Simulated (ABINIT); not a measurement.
# Rb (Im-3m): electron-phonon coupling

Wanted: the coupling constant λ of Rb (Im-3m) at ambient pressure.

Program: ABINIT 10.8.3. Level of theory: DFT LDA, scalar-relativistic, plane waves, PseudoDojo norm-conserving pseudopotentials. Results are calculated unless marked as measured.

The database entry behind the starting cell lists a temperature near 78 K, so it need not match the best structure at ambient conditions.

### 1. Starting point

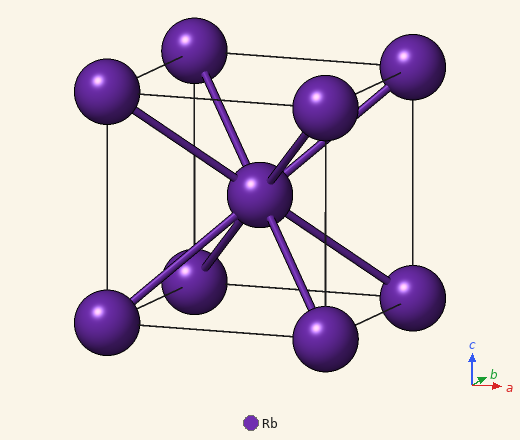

The starting structure, seen slightly off an axis (rubidium purple). This picture shows the conventional cell, with its axes. Some periodic images of atoms are drawn too.

### 2. A first look

A first run with smearing and empty bands tells whether the crystal has a gap, which decides between fixed occupations and smearing later on.

probe.abi

```
# ground state
tolvrs 1.0d-08
prtden 1
prtwf 1

# basis, mesh and filling
ecut 17.0
ngkpt 4 4 4
nshiftk 1
shiftk 0.0 0.0 0.0
istwfk *1
occopt 7
tsmear 0.005
nband 10
nstep 100
diemac 9.0
prtebands 0
prtgsr 0

# cell and atoms
acell 3*1.0 Angstrom
rprim 
    -2.8025 2.8025 2.8025
    2.8025 -2.8025 2.8025
    2.8025 2.8025 -2.8025
ntypat 1
znucl 37
natom 1
typat 1
xred 
    0.0 0.0 0.0
pp_dirpath "./pseudo"
pseudos "Rb.upf"
```

Launch:

```bash
OMP_NUM_THREADS=1 mpirun -n 4 abinit probe.abi > probe.log
```

Numbers of over 12 decimals in the logs are rounded to 6 here.

probe.abo, the main output file:

```text
[banners, grids, parts of the stress and lines that vanish by symmetry left out]
- input  file    -> probe.abi
- output file    -> probe.abo
- root for input  files -> probei
[...]
Symmetries : space group Im -3 m (#229); Bravais cI (body-center cubic)
[...]
mpw =        2006          nfft =       46656          nkpt =           8
[...]
== DATASET  1 ==================================================================
[...]
cutoff_energies: {ecut:  17.0, pawecutdg:  -1.0, }
[...]
ETOT  1  -27.098628424112    -2.710E+01 1.103E-02 1.222E-01
 ETOT  2  -27.103395756483    -4.767E-03 9.215E-05 1.030E-01
 ETOT  3  -27.103422390669    -2.663E-05 1.823E-04 1.407E-03
 ETOT  4  -27.103422209081     1.816E-07 1.122E-04 1.062E-03
 ETOT  5  -27.103422566404    -3.573E-07 1.874E-04 1.419E-06
 ETOT  6  -27.103422566520    -1.162E-10 1.234E-04 3.409E-07
 ETOT  7  -27.103422566607    -8.690E-11 1.449E-04 7.591E-09
 At SCF step    7       vres2   =  7.59E-09 < tolvrs=  1.00E-08 =>converged.
[...]
sigma(1 1)=  4.09340914E-05  sigma(3 2)=  0.00000000E+00
  sigma(2 2)=  4.09340914E-05  sigma(3 1)=  0.00000000E+00
  sigma(3 3)=  4.09340914E-05  sigma(2 1)=  0.00000000E+00
[...]
convergence: {deltae: -8.690E-11, res2:  7.591E-09, residm:  1.449E-04, diffor: null, }
etotal    :  -2.71034226E+01
[...]
sigma(1 1)=  4.09340914E-05  sigma(3 2)=  0.00000000E+00
  sigma(2 2)=  4.09340914E-05  sigma(3 1)=  0.00000000E+00
  sigma(3 3)=  4.09340914E-05  sigma(2 1)=  0.00000000E+00
[...]
- sigma(1 1)=  1.20432255E+00  sigma(3 2)=  0.00000000E+00
- sigma(2 2)=  1.20432255E+00  sigma(3 1)=  0.00000000E+00
- sigma(3 3)=  1.20432255E+00  sigma(2 1)=  0.00000000E+00
[...]
fcart     -0.0000000000E+00 -0.0000000000E+00 -0.0000000000E+00
           strten      4.0934091410E-05  4.0934091410E-05  4.0934091410E-05
================================================================================

[key lines of the parts left out:]
pressure_GPa:  -1.2043E+00
```

Run time: 2.7 s. Hardware: 4 MPI ranks of Arm Neoverse V2, shared host.

Read from the output:

| Item | Value |
| --- | --- |
| volume per atom | 88.04 Å³ |
| pressure | -1.204 GPa |
| gap on the k-mesh | 0 eV |

No gap opens on this mesh, so smearing is kept; the printed pressure holds the stress of the finite basis too.

### 3. Relaxing the cell and atoms

The harmonic expansion needs vanishing forces, and a free crystal bears no stress, so cell and atoms are brought to rest. Stress is more sensitive to the basis than forces are: the last 3 Ha under the cutoff are smoothed with ecutsm, and the cutoff is raised above that of the later runs.

relax.abi

```
# relaxation
ionmov 2
optcell 2
dilatmx 1.08
ntime 40
tolmxf 1.0d-05
tolvrs 1.0d-14
prtwf 0
prtden 0
chksymtnons 0

# basis, mesh and filling
ecut 23.0
ecutsm 3.0
ngkpt 8 8 8
nshiftk 1
shiftk 0.0 0.0 0.0
istwfk *1
occopt 7
tsmear 0.01
nband 10
nstep 100
diemac 1000000.0
prtebands 0
prtgsr 0

# cell and atoms
acell 3*1.0 Angstrom
rprim 
    -2.8025 2.8025 2.8025
    2.8025 -2.8025 2.8025
    2.8025 2.8025 -2.8025
ntypat 1
znucl 37
natom 1
typat 1
xred 
    0.0 0.0 0.0
pp_dirpath "./pseudo"
pseudos "Rb.upf"
```

Launch:

```bash
OMP_NUM_THREADS=1 mpirun -n 4 abinit relax.abi > relax.log
```

relax.abo, the main output file:

```text
[banners, grids, parts of the stress and lines that vanish by symmetry left out]
- input  file    -> relax.abi
- output file    -> relax.abo
- root for input  files -> relaxi
[...]
Symmetries : space group Im -3 m (#229); Bravais cI (body-center cubic)
[...]
mpw =        3997          nfft =       91125          nkpt =          29
[...]
== DATASET  1 ==================================================================
[...]
cutoff_energies: {ecut:  23.0, pawecutdg:  -1.0, }
[...]
ETOT  1  -27.102586805106    -2.710E+01 3.805E-02 2.912E-01
 ETOT  2  -27.108156449245    -5.570E-03 8.577E-04 9.990E-02
 ETOT  3  -27.108163164121    -6.715E-06 2.401E-04 2.065E-02
 ETOT  4  -27.108166780055    -3.616E-06 1.066E-04 5.801E-04
 ETOT  5  -27.108166865627    -8.557E-08 2.462E-05 4.760E-05
[...]
At SCF step   11       vres2   =  4.96E-17 < tolvrs=  1.00E-14 =>converged.
[...]
sigma(1 1)=  1.17056000E-05  sigma(3 2)=  0.00000000E+00
  sigma(2 2)=  1.17056000E-05  sigma(3 1)=  0.00000000E+00
  sigma(3 3)=  1.17056000E-05  sigma(2 1)=  0.00000000E+00
[...]
convergence: {deltae: -3.197E-13, res2:  4.958E-17, residm:  6.406E-06, diffor: null, }
etotal    :  -2.71081669E+01
[...]
ETOT  1  -27.108172049115    -2.711E+01 2.018E-04 2.934E-02
[...]
At SCF step    9       vres2   =  6.42E-16 < tolvrs=  1.00E-14 =>converged.
[...]
sigma(1 1)=  1.16291440E-05  sigma(3 2)=  0.00000000E+00
  sigma(2 2)=  1.16291440E-05  sigma(3 1)=  0.00000000E+00
  sigma(3 3)=  1.16291440E-05  sigma(2 1)=  0.00000000E+00
[...]
convergence: {deltae: -9.770E-13, res2:  6.424E-16, residm:  6.639E-05, diffor: null, }
etotal    :  -2.71081742E+01
[...]
ETOT  1  -27.078949991554    -2.708E+01 8.625E+00 4.527E+02
[...]
At SCF step   11       vres2   =  6.73E-16 < tolvrs=  1.00E-14 =>converged.
[...]
sigma(1 1)= -2.30048756E-06  sigma(3 2)=  0.00000000E+00
  sigma(2 2)= -2.30048756E-06  sigma(3 1)=  0.00000000E+00
  sigma(3 3)= -2.30048756E-06  sigma(2 1)=  0.00000000E+00
[...]
convergence: {deltae: -1.034E-12, res2:  6.729E-16, residm:  1.951E-08, diffor: null, }
etotal    :  -2.71086024E+01
[...]
ETOT  1  -27.107787577808    -2.711E+01 4.961E-05 1.166E+01
[...]
At SCF step   10       vres2   =  9.34E-16 < tolvrs=  1.00E-14 =>converged.
[...]
sigma(1 1)=  3.00011019E-07  sigma(3 2)=  0.00000000E+00
  sigma(2 2)=  3.00011019E-07  sigma(3 1)=  0.00000000E+00
  sigma(3 3)=  3.00011019E-07  sigma(2 1)=  0.00000000E+00
[...]
convergence: {deltae:  3.553E-13, res2:  9.345E-16, residm:  9.598E-09, diffor: null, }
etotal    :  -2.71086132E+01
[...]
ETOT  1  -27.108602509270    -2.711E+01 1.025E-06 1.565E-01
[...]
ETOT  8  -27.108613412255     4.370E-13 1.164E-10 1.749E-13
 ETOT  9  -27.108613412255     2.913E-13 6.371E-12 1.197E-15
 At SCF step    9       vres2   =  1.20E-15 < tolvrs=  1.00E-14 =>converged.
[...]
sigma(1 1)=  5.66801960E-09  sigma(3 2)=  0.00000000E+00
  sigma(2 2)=  5.66801960E-09  sigma(3 1)=  0.00000000E+00
  sigma(3 3)=  5.66801960E-09  sigma(2 1)=  0.00000000E+00
[...]
convergence: {deltae:  2.913E-13, res2:  1.197E-15, residm:  6.371E-12, diffor: null, }
etotal    :  -2.71086134E+01
[...]
At Broyd/MD step   5, gradients are converged :
[...]
sigma(1 1)=  5.66801960E-09  sigma(3 2)=  0.00000000E+00
  sigma(2 2)=  5.66801960E-09  sigma(3 1)=  0.00000000E+00
  sigma(3 3)=  5.66801960E-09  sigma(2 1)=  0.00000000E+00
[...]
- sigma(1 1)=  1.66758894E-04  sigma(3 2)=  0.00000000E+00
- sigma(2 2)=  1.66758894E-04  sigma(3 1)=  0.00000000E+00
- sigma(3 3)=  1.66758894E-04  sigma(2 1)=  0.00000000E+00
[...]
fcart     -0.0000000000E+00 -0.0000000000E+00 -0.0000000000E+00
           strten      5.6680196001E-09  5.6680196001E-09  5.6680196001E-09
================================================================================

[key lines of the parts left out:]
pressure_GPa:  -1.6676E-04
Total energy (etotal) [Ha]= -2.71086134122551E+01
```

Elapsed: 44 s, on 4 MPI ranks.

Relaxation path:

```csv
step,energy less that of the first step (eV),largest force (eV/Å),volume (Å³)
1,0.0000,0.0000,88.04
2,-0.0002,0.0000,87.95
3,-0.0119,0.0000,76.36
4,-0.0121,0.0000,77.99
5,-0.0122,0.0000,77.80
```

```
conventional cell, symmetrised  before  after   change
                         a (Å)   5.605  5.379   -4.0 %
                         b (Å)   5.605  5.379   -4.0 %
                         c (Å)   5.605  5.379   -4.0 %
              volume (Å³/atom)   88.04  77.80  -11.6 %
```

The relaxed structure:

```
Rb
1.0
    -2.68930    2.68930    2.68930
     2.68930   -2.68930    2.68930
     2.68930    2.68930   -2.68930
Rb
1
Cartesian
  0.0000 0.0000 0.0000
```

Numbers from this step:

```
volume per atom : 77.80 Å³
pressure        : -1.67e-4 GPa
```

The volume changes by -11.6 % in this run and stands -11.6 % from the first cell.

### 4. Self-consistent run for the response

First-order wavefunctions inherit every error of the ground state, hence the very tight tolvrs. Smearing stays on, as the first look found no gap above 0.3 eV.

gs.abi

```
# ground state
tolvrs 1.0d-16
prtden 1
prtwf 1

# basis, mesh and filling
ecut 17.0
ngkpt 8 8 8
nshiftk 1
shiftk 0.0 0.0 0.0
istwfk *1
occopt 7
tsmear 0.01
nband 10
nstep 100
diemac 1000000.0
prtebands 0
prtgsr 0

# cell and atoms
acell 3*1.0 Angstrom
rprim 
    -2.689299662 2.689299662 2.689299662
    2.689299662 -2.689299662 2.689299662
    2.689299662 2.689299662 -2.689299662
ntypat 1
znucl 37
natom 1
typat 1
xred 
    0.0 0.0 0.0
pp_dirpath "./pseudo"
pseudos "Rb.upf"
```

Launch:

```bash
OMP_NUM_THREADS=1 mpirun -n 4 abinit gs.abi > gs.log
```

gs.abo, the main output file:

```text
[banners, grids, parts of the stress and lines that vanish by symmetry left out]
- input  file    -> gs.abi
- output file    -> gs.abo
- root for input  files -> gsi
[...]
Symmetries : space group Im -3 m (#229); Bravais cI (body-center cubic)
[...]
mpw =        1779          nfft =       46656          nkpt =          29
[...]
== DATASET  1 ==================================================================
[...]
cutoff_energies: {ecut:  17.0, pawecutdg:  -1.0, }
[...]
ETOT  1  -27.101596297014    -2.710E+01 2.423E-02 3.254E-01
 ETOT  2  -27.106238786805    -4.642E-03 3.804E-03 1.477E-02
 ETOT  3  -27.106240457839    -1.671E-06 1.971E-04 7.276E-05
 ETOT  4  -27.106240469605    -1.177E-08 1.318E-04 1.116E-05
 ETOT  5  -27.106240471336    -1.731E-09 1.932E-04 6.300E-07
[...]
ETOT 10  -27.106240471443    -3.908E-14 6.136E-05 1.584E-15
 ETOT 11  -27.106240471443    -2.984E-13 3.818E-05 2.046E-18
 At SCF step   11       vres2   =  2.05E-18 < tolvrs=  1.00E-16 =>converged.
[...]
sigma(1 1)=  3.55328255E-05  sigma(3 2)=  0.00000000E+00
  sigma(2 2)=  3.55328255E-05  sigma(3 1)=  0.00000000E+00
  sigma(3 3)=  3.55328255E-05  sigma(2 1)=  0.00000000E+00
[...]
convergence: {deltae: -2.984E-13, res2:  2.046E-18, residm:  3.818E-05, diffor: null, }
etotal    :  -2.71062405E+01
[...]
sigma(1 1)=  3.55328255E-05  sigma(3 2)=  0.00000000E+00
  sigma(2 2)=  3.55328255E-05  sigma(3 1)=  0.00000000E+00
  sigma(3 3)=  3.55328255E-05  sigma(2 1)=  0.00000000E+00
[...]
- sigma(1 1)=  1.04541182E+00  sigma(3 2)=  0.00000000E+00
- sigma(2 2)=  1.04541182E+00  sigma(3 1)=  0.00000000E+00
- sigma(3 3)=  1.04541182E+00  sigma(2 1)=  0.00000000E+00
[...]
fcart     -0.0000000000E+00 -0.0000000000E+00 -0.0000000000E+00
           strten      3.5532825483E-05  3.5532825483E-05  3.5532825483E-05
================================================================================

[key lines of the parts left out:]
pressure_GPa:  -1.0454E+00
```

Wall time 5.3 s (4 MPI ranks); 21 s of CPU time.

This step gave:

```
pressure : -1.045 GPa
```

The cell stands at -1.0 GPa: the relaxation ran with a smoothed and higher cutoff, and the difference is a stress of the finite basis.

(Continued in part 2 of 5.)

[Host names and launcher messages were left out of these logs when they were recorded.]

[Logs are printed without paths, hosts, clocks, repeated set-up lines and the standing remarks that a program may print on its own settings, such as how far it seeks lower states.]

[Hosts, paths, dates, database ids (printed as entryN), source tags and the programs' standing remarks are cut or masked in the printed files.]
